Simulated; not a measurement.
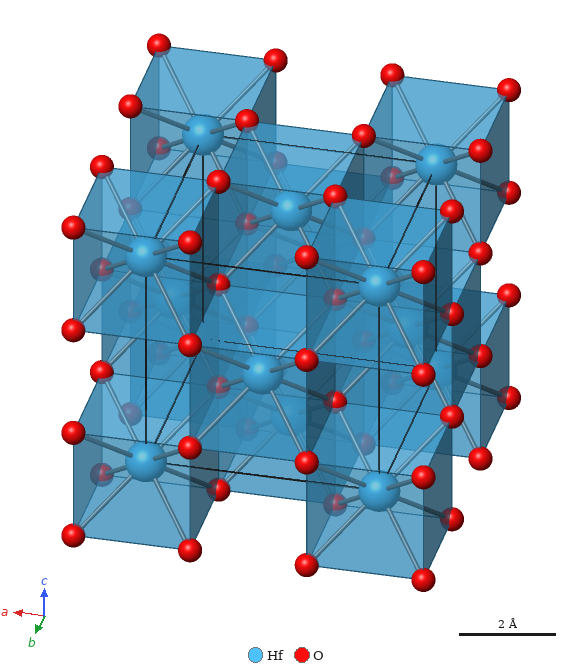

Polyhedral representation of a periodic structure, projected from a general direction. The conventional unit cell is drawn as a box. Some atoms of the next cells are drawn as well.

HfO₂, space group Fm-3m (No. 225), a = 5.02 Å, b = 5.02 Å, c = 5.02 Å, α = 90.00°, β = 90.00°, γ = 90.00°.

Method used: unnamed code, DFT PBE, scalar-relativistic, plane waves, PAW. It ran with a cutoff energy of 420 eV, k-points about 0.27 Å⁻¹ apart, no spin polarisation.

**What is the electronic character?**

An insulator at this level, with a gap of 3.86 eV on the k-mesh (the true edges may lie between mesh points, so the gap can be somewhat smaller).

It goes back to a structure as deposited in the Crystallography Open Database. It was relaxed with DFT PBE, scalar-relativistic, plane waves, PAW under a constraint or pressure on the cell, so some stress remains.

At this level of theory the cell isn't at rest (compressed, at 12 GPa), so its distances can differ from those at equilibrium, the more so the softer the solid.

The PBE cell relaxation behind this (3 atoms in its input) took 11 s (wall time) on one thread of Arm Neoverse V1, with a peak memory of 0.3 GiB. Command: `dft run input.yaml --threads 1 --pin off --max-ram 3072MiB --backend cpu --events-out ev --progress --plain --runs-dir out`. The host was shared, so the time is rough. The program was a development build.
